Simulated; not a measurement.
# Molecular dynamics of C10H8 (part 1 of 3)

- system: C10H8, SMILES c1ccc2cccc-2cc1
- method: RKS BLYP-d3bjatm/def2-SVP

The geometry comes from this level: PBE0-D4/def2-TZVP. Figures and captions count atoms from 1; the log counts them from 0 in places.

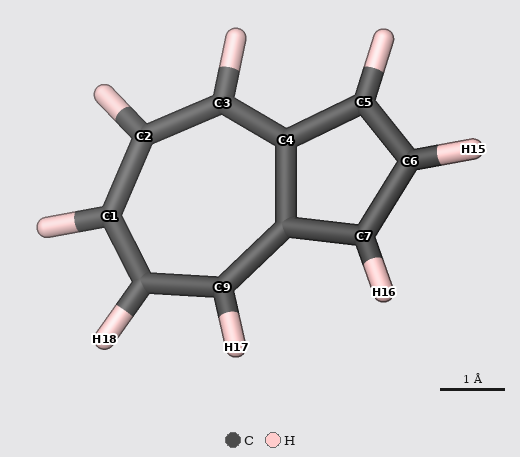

**Figure 1.** The structure as given in the input (stick view, seen at a tilt; atoms are numbered from 1 in the order of the input). Bond lengths as drawn: C–C 1.38 to 1.49 Å and C–H 1.08 to 1.09 Å.

## The input
```yaml
crystal:
  periodic: [false, false, false]
  atoms:
    - {symbol: C, position_ang: [1.374058, -1.914205, 0.601942]}
    - {symbol: C, position_ang: [1.801179, -1.210430, -0.516739]}
    - {symbol: C, position_ang: [1.234449, -0.085445, -1.101485]}
    - {symbol: C, position_ang: [0.105765, 0.617383, -0.720725]}
    - {symbol: C, position_ang: [-0.410136, 1.747882, -1.359940]}
    - {symbol: C, position_ang: [-1.553841, 2.159861, -0.672622]}
    - {symbol: C, position_ang: [-1.790366, 1.309546, 0.409603]}
    - {symbol: C, position_ang: [-0.791581, 0.332406, 0.429742]}
    - {symbol: C, position_ang: [-0.678428, -0.692893, 1.351060]}
    - {symbol: C, position_ang: [0.282027, -1.692800, 1.431171]}
    - {symbol: H, position_ang: [1.988644, -2.769373, 0.869479]}
    - {symbol: H, position_ang: [2.696871, -1.590793, -0.997111]}
    - {symbol: H, position_ang: [1.745262, 0.300131, -1.980958]}
    - {symbol: H, position_ang: [0.014232, 2.214653, -2.237642]}
    - {symbol: H, position_ang: [-2.166057, 3.011714, -0.939130]}
    - {symbol: H, position_ang: [-2.603248, 1.383394, 1.118189]}
    - {symbol: H, position_ang: [-1.450755, -0.714804, 2.116633]}
    - {symbol: H, position_ang: [0.164324, -2.394925, 2.250234]}
basis:
  gaussian: {orbitals: def2-SVP}
hamiltonian: {xc: {name: BLYP}, dispersion: d3bjatm}
md: {timestep: 1 fs, n_steps: 30, ensemble: nvt_nose_hoover, temperature: 500, initial_velocities: maxwell_boltzmann, seed: 608}
```

Hardware: 2 CPU threads, shared host.

Launched with:
```bash
dft run in.yaml --threads 2 --pin off --events-out ev --progress --plain --max-ram 22528MiB --backend cuda --devices 0, --max-vram 18GiB
```

## Output
```
Functional definition: BLYP
  name "BLYP"
  cite "Becke, Phys. Rev. A 38, 3098 (1988) doi:10.1103/PhysRevA.38.3098"
  cite "Lee, Yang & Parr, Phys. Rev. B 37, 785 (1988) doi:10.1103/PhysRevB.37.785"
  parameter beta = 0.0042
  parameter a = 0.04918
  parameter b = 0.132
  parameter c = 0.2533
  parameter d = 0.349
  exchange = b88_x(beta = beta)
  correlation = lyp_c(a = a, b = b, c = c, d = d)
2044 factors; their error is unknown
mean field evaluation 1: about -10470.3988 eV, gradient 7.4e1 eV
mean field evaluation 2: about -10454.1752 eV, gradient 1.1e2 eV
mean field evaluation 4: about -10485.9136 eV, gradient 1.8e1 eV
mean field evaluation 8: about -10486.9341 eV, gradient 2.6e-1 eV
mean field evaluation 16: about -10486.7971 eV, gradient 1.3e-3 eV
mean field -10486.79709477 eV, -385.3826850264 hartree, gradient 2.3e-5 eV, S^2 0.000000; 0 other end points of the search recorded, 0 dependent functions left out
the calculation of the forces begins
reference -10486.79745640 eV, -385.3826983162 hartree; 34, 34 occupied and 146, 146 virtual orbitals, 2044 factors
md step     0: t =     0.00 fs  T =   500.0 K  F+E_penalty+E_count = -10487.98934118 eV  E_kin = 1.034080 eV  conserved = -10486.95526119 eV  (35 SCF iters)
these checks for a lower state are left out or cut short: starts, cluster_reference, orbital_swaps, neighbouring_geometries, increment
2044 factors; their error is unknown
mean field -10486.71352650 eV, -385.3796139491 hartree, gradient 2.6e-5 eV, S^2 0.000000; 0 other end points of the search recorded, 0 dependent functions left out
the calculation of the forces begins
reference -10486.71388804 eV, -385.3796272353 hartree; 34, 34 occupied and 146, 146 virtual orbitals, 2044 factors
md step     1: t =     1.00 fs  T =   463.5 K  F+E_penalty+E_count = -10487.90674423 eV  E_kin = 0.958575 eV  conserved = -10486.94817090 eV  (34 SCF iters, 3 dispersion substeps)
[... from here on the SCF iterations and repeated set-up lines of each step are left out, up to the last step ...]
md step     2: t =     2.00 fs  T =   399.0 K  F+E_penalty+E_count = -10487.76553747 eV  E_kin = 0.825175 eV  conserved = -10486.94037998 eV  (36 SCF iters, 3 dispersion substeps)
md step     3: t =     3.00 fs  T =   354.4 K  F+E_penalty+E_count = -10487.67576812 eV  E_kin = 0.733010 eV  conserved = -10486.94281956 eV  (36 SCF iters, 3 dispersion substeps)
md step     4: t =     4.00 fs  T =   321.4 K  F+E_penalty+E_count = -10487.61131337 eV  E_kin = 0.664757 eV  conserved = -10486.94669697 eV  (36 SCF iters, 3 dispersion substeps)
md step     5: t =     5.00 fs  T =   276.1 K  F+E_penalty+E_count = -10487.51602686 eV  E_kin = 0.571049 eV  conserved = -10486.94523319 eV  (36 SCF iters, 3 dispersion substeps)
md step     6: t =     6.00 fs  T =   223.8 K  F+E_penalty+E_count = -10487.40474459 eV  E_kin = 0.462870 eV  conserved = -10486.94227185 eV  (36 SCF iters, 3 dispersion substeps)
md step     7: t =     7.00 fs  T =   185.6 K  F+E_penalty+E_count = -10487.32312596 eV  E_kin = 0.383922 eV  conserved = -10486.93976444 eV  (35 SCF iters, 3 dispersion substeps)
md step     8: t =     8.00 fs  T =   182.0 K  F+E_penalty+E_count = -10487.31391136 eV  E_kin = 0.376480 eV  conserved = -10486.93818544 eV  (35 SCF iters, 3 dispersion substeps)
md step     9: t =     9.00 fs  T =   220.7 K  F+E_penalty+E_count = -10487.39749471 eV  E_kin = 0.456485 eV  conserved = -10486.94203058 eV  (36 SCF iters, 3 dispersion substeps)
md step    10: t =    10.00 fs  T =   273.2 K  F+E_penalty+E_count = -10487.51344812 eV  E_kin = 0.564985 eV  conserved = -10486.94986729 eV  (37 SCF iters, 3 dispersion substeps)
md step    11: t =    11.00 fs  T =   291.5 K  F+E_penalty+E_count = -10487.55160022 eV  E_kin = 0.602850 eV  conserved = -10486.95064709 eV  (36 SCF iters, 3 dispersion substeps)
md step    12: t =    12.00 fs  T =   271.5 K  F+E_penalty+E_count = -10487.50216997 eV  E_kin = 0.561526 eV  conserved = -10486.94307982 eV  (36 SCF iters, 3 dispersion substeps)
md step    13: t =    13.00 fs  T =   257.1 K  F+E_penalty+E_count = -10487.46881227 eV  E_kin = 0.531729 eV  conserved = -10486.94007654 eV  (36 SCF iters, 3 dispersion substeps)
md step    14: t =    14.00 fs  T =   267.2 K  F+E_penalty+E_count = -10487.49414915 eV  E_kin = 0.552695 eV  conserved = -10486.94505452 eV  (36 SCF iters, 3 dispersion substeps)
md step    15: t =    15.00 fs  T =   274.4 K  F+E_penalty+E_count = -10487.51089093 eV  E_kin = 0.567601 eV  conserved = -10486.94756885 eV  (36 SCF iters, 3 dispersion substeps)
md step    16: t =    16.00 fs  T =   259.1 K  F+E_penalty+E_count = -10487.47653042 eV  E_kin = 0.535910 eV  conserved = -10486.94561917 eV  (36 SCF iters, 3 dispersion substeps)
md step    17: t =    17.00 fs  T =   230.7 K  F+E_penalty+E_count = -10487.41452700 eV  E_kin = 0.477151 eV  conserved = -10486.94308573 eV  (36 SCF iters, 3 dispersion substeps)
md step    18: t =    18.00 fs  T =   209.3 K  F+E_penalty+E_count = -10487.36681321 eV  E_kin = 0.432920 eV  conserved = -10486.94029183 eV  (36 SCF iters, 3 dispersion substeps)
md step    19: t =    19.00 fs  T =   216.7 K  F+E_penalty+E_count = -10487.37956011 eV  E_kin = 0.448132 eV  conserved = -10486.93854575 eV  (58 SCF iters, 3 dispersion substeps)
md step    20: t =    20.00 fs  T =   260.7 K  F+E_penalty+E_count = -10487.47418972 eV  E_kin = 0.539240 eV  conserved = -10486.94293032 eV  (36 SCF iters, 3 dispersion substeps)
md step    21: t =    21.00 fs  T =   311.2 K  F+E_penalty+E_count = -10487.58420505 eV  E_kin = 0.643516 eV  conserved = -10486.94976162 eV  (36 SCF iters, 3 dispersion substeps)
md step    22: t =    22.00 fs  T =   326.1 K  F+E_penalty+E_count = -10487.61296236 eV  E_kin = 0.674453 eV  conserved = -10486.94885077 eV  (36 SCF iters, 3 dispersion substeps)
md step    23: t =    23.00 fs  T =   310.2 K  F+E_penalty+E_count = -10487.57188296 eV  E_kin = 0.641551 eV  conserved = -10486.94198934 eV  (35 SCF iters, 3 dispersion substeps)
md step    24: t =    24.00 fs  T =   303.1 K  F+E_penalty+E_count = -10487.55483437 eV  E_kin = 0.626922 eV  conserved = -10486.94088948 eV  (36 SCF iters, 3 dispersion substeps)
md step    25: t =    25.00 fs  T =   313.8 K  F+E_penalty+E_count = -10487.58029154 eV  E_kin = 0.648976 eV  conserved = -10486.94567173 eV  (36 SCF iters, 3 dispersion substeps)
md step    26: t =    26.00 fs  T =   315.8 K  F+E_penalty+E_count = -10487.58432407 eV  E_kin = 0.653065 eV  conserved = -10486.94707485 eV  (36 SCF iters, 3 dispersion substeps)
md step    27: t =    27.00 fs  T =   296.5 K  F+E_penalty+E_count = -10487.54117556 eV  E_kin = 0.613233 eV  conserved = -10486.94522773 eV  (36 SCF iters, 3 dispersion substeps)
md step    28: t =    28.00 fs  T =   266.1 K  F+E_penalty+E_count = -10487.47494456 eV  E_kin = 0.550266 eV  conserved = -10486.94336392 eV  (36 SCF iters, 3 dispersion substeps)
md step    29: t =    29.00 fs  T =   240.8 K  F+E_penalty+E_count = -10487.41882575 eV  E_kin = 0.498105 eV  conserved = -10486.94071987 eV  (36 SCF iters, 3 dispersion substeps)
these checks for a lower state are left out or cut short: starts, cluster_reference, orbital_swaps, neighbouring_geometries, increment
2044 factors; their error is unknown
mean field evaluation 256: about -10486.3728 eV, gradient 2.2e0 eV
mean field -10486.24699784 eV, -385.3624693370 hartree, gradient 9.0e-6 eV, S^2 0.000000; 0 other end points of the search recorded, 0 dependent functions left out
the calculation of the forces begins
reference -10486.24736425 eV, -385.3624828025 hartree; 34, 34 occupied and 146, 146 virtual orbitals, 2044 factors
2044 factors; their error is unknown
mean field evaluation 288: about -10486.2470 eV, gradient 7.8e-4 eV
mean field -10486.24699784 eV, -385.3624693370 hartree, gradient 8.8e-6 eV, S^2 0.000000; 1 other end points of the search recorded, 0 dependent functions left out
the calculation of the forces begins
reference -10486.24736425 eV, -385.3624828025 hartree; 34, 34 occupied and 146, 146 virtual orbitals, 2044 factors
md step    30: t =    30.00 fs  T =   240.6 K  F+E_penalty+E_count = -10487.41550587 eV  E_kin = 0.497568 eV  conserved = -10486.93923919 eV  (60 SCF iters, 3 dispersion substeps)
```

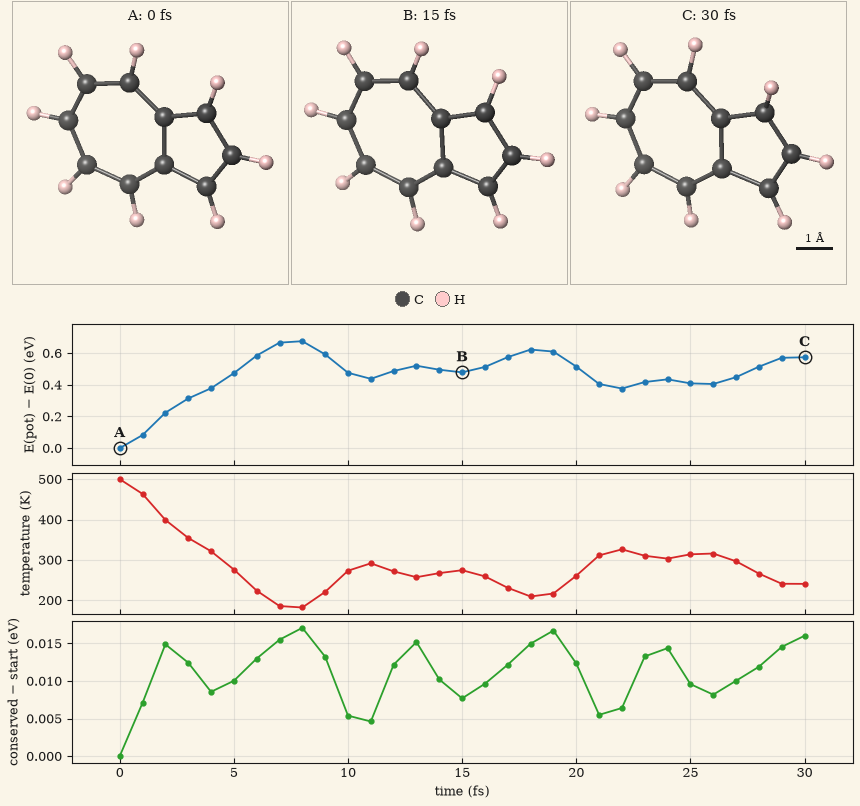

**Figure 2.** Frames of the molecular dynamics (ball-and-stick, seen at a tilt) above the curves, on which the letters mark them. The trajectory kept here has 31 frames over 30 fs. The temperature starts at 500 K, ranges from 182 to 500 K and averages 273 K over the second half. The potential energy ends 0.574 eV above its first value. The conserved quantity stays within 0.017 eV. After an unweighted best fit of the last frame on the first, the root-mean-square displacement is 0.14 Å, and H14 has moved furthest (0.31 Å).

```
Total energy: -10487.41587229 eV, -385.4054246807 hartree
Atom 0 at     1.420867    -1.923479     0.560826 Å, force    -1.771995     0.397441     1.443920 eV/Å
Atom 1 at     1.887251    -1.228591    -0.549800 Å, force    -0.133875     0.077284     0.219768 eV/Å
Atom 2 at     1.269125    -0.087534    -1.119014 Å, force     1.052129     0.251312    -0.880026 eV/Å
Atom 3 at     0.085935     0.571531    -0.710182 Å, force    -0.167196     0.582149    -0.736261 eV/Å
Atom 4 at    -0.396149     1.758938    -1.376184 Å, force    -0.167356    -0.710272    -0.763867 eV/Å
Atom 5 at    -1.524927     2.215682    -0.685840 Å, force    -1.056158     0.653207     0.292430 eV/Å
Atom 6 at    -1.866940     1.413921     0.426076 Å, force     1.871456    -1.784882    -0.595722 eV/Å
Atom 7 at    -0.900375     0.295919     0.441639 Å, force     0.061746     0.842803     0.927976 eV/Å
Atom 8 at    -0.707609    -0.734444     1.420165 Å, force     1.216332     0.931509    -2.449116 eV/Å
Atom 9 at     0.309001    -1.713347     1.447718 Å, force    -0.329784     0.195713    -0.616563 eV/Å
Atom 10 at     1.966879    -2.768892     0.899857 Å, force     1.105383    -1.163813     0.108113 eV/Å
Atom 11 at     2.848994    -1.636662    -0.920331 Å, force    -0.286385     0.427935    -0.388314 eV/Å
Atom 12 at     1.901456     0.355499    -1.999122 Å, force    -1.357005    -0.379004     1.241705 eV/Å
Atom 13 at    -0.200011     2.051212    -2.442168 Å, force     0.503890     0.010853     0.908769 eV/Å
Atom 14 at    -2.162221     3.086021    -0.933817 Å, force     0.345509    -0.080006    -0.243980 eV/Å
Atom 15 at    -2.719170     1.625858     1.064293 Å, force    -0.149805    -0.259222     0.448380 eV/Å
Atom 16 at    -1.380798    -0.810059     2.223166 Å, force    -1.474389     0.104847     1.324662 eV/Å
Atom 17 at     0.097763    -2.430709     2.267333 Å, force     0.737505    -0.097854    -0.241875 eV/Å
Dipole moment:     0.100035    -0.193256     0.057407 e Å
```

## Trajectory as extended XYZ (Å, eV, eV/Å), 31 frames, from step=0 to step=30
```
18
Properties=species:S:1:pos:R:3:forces:R:3 step=0 time_fs=0.0 energy=-10487.98934 temperature=500.0
C     1.3741   -1.9142    0.6019    0.1856  -0.2580   0.0808
C     1.8012   -1.2104   -0.5167    0.2681  -0.1192  -0.1384
C     1.2344   -0.0854   -1.1015    0.1346   0.1020  -0.2320
C     0.1058    0.6174   -0.7207    0.1485  -0.1623   0.0201
C    -0.4101    1.7479   -1.3599    0.1915   0.2966  -0.4825
C    -1.5538    2.1599   -0.6726   -0.3975   0.5532  -0.1730
C    -1.7904    1.3095    0.4096   -0.4675   0.0873   0.3623
C    -0.7916    0.3324    0.4297    0.0966  -0.1788   0.0865
C    -0.6784   -0.6929    1.3511   -0.2038  -0.0055   0.2021
C     0.2820   -1.6928    1.4312   -0.0292  -0.2136   0.2424
H     1.9886   -2.7694    0.8695    0.3148  -0.4379   0.1371
H     2.6969   -1.5908   -0.9971    0.4627  -0.1968  -0.2480
H     1.7453    0.3001   -1.9810    0.2524   0.1909  -0.4349
H     0.0142    2.2147   -2.2376    0.2279   0.2358  -0.4564
H    -2.1661    3.0117   -0.9391   -0.3230   0.4495  -0.1406
H    -2.6032    1.3834    1.1182   -0.4192   0.0303   0.3731
H    -1.4508   -0.7148    2.1166   -0.3819  -0.0105   0.3786
H     0.1643   -2.3949    2.2502   -0.0606  -0.3630   0.4230
18
Properties=species:S:1:pos:R:3:forces:R:3 step=1 time_fs=1.0 energy=-10487.90674 temperature=463.5
C     1.3818   -1.9095    0.5910   -0.0884  -0.9748   1.0212
C     1.8002   -1.2085   -0.5184    0.2988  -0.0761  -0.2120
C     1.2358   -0.0836   -1.0996   -0.4344  -0.4317   0.7895
C     0.1015    0.6050   -0.7193    0.2287   0.2376  -0.2797
C    -0.4081    1.7435   -1.3596   -0.1306   0.0693   0.1140
C    -1.5579    2.1610   -0.6791   -0.0635   0.1214   0.0489
C    -1.7939    1.3184    0.4141   -0.0742  -0.2981   0.2887
C    -0.7835    0.3301    0.4246   -0.7724  -0.0216   0.6362
C    -0.6850   -0.6946    1.3566   -0.6754   0.1172   0.5376
C     0.2811   -1.6920    1.4282    0.0948  -0.0203   0.0435
H     1.9969   -2.7825    0.8813    0.0011   0.1096  -0.1081
H     2.6885   -1.5926   -0.9922    0.7099  -0.2414  -0.4153
H     1.7483    0.2781   -1.9437    0.8305   0.7795  -1.5737
H     0.0452    2.2436   -2.1845    0.4412   0.4210  -0.9766
H    -2.1584    3.0073   -0.9508   -0.5196   0.7472  -0.2193
H    -2.5973    1.3865    1.1432   -0.2734   0.0402   0.1796
H    -1.4790   -0.7154    2.1471    0.3844   0.0330  -0.3838
H     0.1590   -2.3662    2.2623    0.0427  -0.6121   0.5095
18
Properties=species:S:1:pos:R:3:forces:R:3 step=2 time_fs=2.0 energy=-10487.76554 temperature=399.0
C     1.3894   -1.9057    0.5809   -0.3803  -1.5919   1.8892
C     1.7995   -1.2066   -0.5203    0.5516  -0.1374  -0.3965
C     1.2368   -0.0821   -1.0972   -0.7078  -0.7214   1.2678
C     0.0975    0.5927   -0.7182    0.3142   0.6363  -0.5841
C    -0.4061    1.7391   -1.3592   -0.2385   0.0846   0.2417
C    -1.5621    2.1623   -0.6855    0.0779  -0.0578   0.2049
C    -1.7976    1.3271    0.4188    0.1897  -0.6108   0.2711
C    -0.7760    0.3277    0.4199   -1.5811   0.0951   1.1884
C    -0.6922   -0.6962    1.3626   -0.9067   0.2230   0.6578
C     0.2802   -1.6912    1.4252    0.1575  -0.0001   0.0791
H     2.0051   -2.7945    0.8921   -0.2467   0.5621  -0.3279
H     2.6869   -1.5967   -0.9913    0.7178  -0.1870  -0.4522
H     1.7592    0.2636   -1.9215    1.1173   1.1222  -2.1678
H     0.0805    2.2766   -2.1408    0.4343   0.3659  -1.0330
H    -2.1556    3.0100   -0.9646   -0.5267   0.7798  -0.2151
H    -2.5939    1.3900    1.1699   -0.0562   0.0438  -0.0894
H    -1.5036   -0.7157    2.1738    0.9162   0.0638  -0.9168
H     0.1542   -2.3432    2.2793    0.1675  -0.6701   0.3828
18
Properties=species:S:1:pos:R:3:forces:R:3 step=3 time_fs=3.0 energy=-10487.67577 temperature=354.4
C     1.3968   -1.9030    0.5723   -0.7155  -1.9771   2.5739
C     1.7992   -1.2049   -0.5225    0.9996  -0.3194  -0.6505
C     1.2372   -0.0811   -1.0937   -0.3623  -0.5879   0.7570
C     0.0937    0.5810   -0.7175    0.3714   1.0156  -0.8470
C    -0.4043    1.7348   -1.3587   -0.0804   0.3910  -0.0486
C    -1.5662    2.1635   -0.6917    0.0179   0.0415   0.2824
C    -1.8011    1.3352    0.4238    0.3902  -0.8464   0.2441
C    -0.7697    0.3254    0.4162   -2.2792   0.1745   1.6945
C    -0.7000   -0.6977    1.3691   -0.8583   0.3000   0.5354
C     0.2795   -1.6904    1.4223    0.1608  -0.1134   0.3244
H     2.0110   -2.8012    0.8997   -0.3677   0.8155  -0.4731
H     2.6923   -1.6025   -0.9948    0.4940  -0.0390  -0.3592
H     1.7808    0.2598   -1.9201    0.7994   1.0366  -1.7765
H     0.1198    2.3131   -2.1069    0.1593   0.0232  -0.6873
H    -2.1580    3.0202   -0.9804   -0.3388   0.5261  -0.1161
H    -2.5910    1.3940    1.1957    0.1450   0.0480  -0.3538
H    -1.5194   -0.7154    2.1918    1.1658   0.0809  -1.1689
H     0.1509   -2.3267    2.2999    0.2988  -0.5697   0.0691
```

Time and hardware: the run behind this (18 atoms in its input) took 32 s on one NVIDIA H100 GPU, with 2 threads of AMD EPYC 7R13. The machine and GPU were shared with other jobs. The program was a development build.
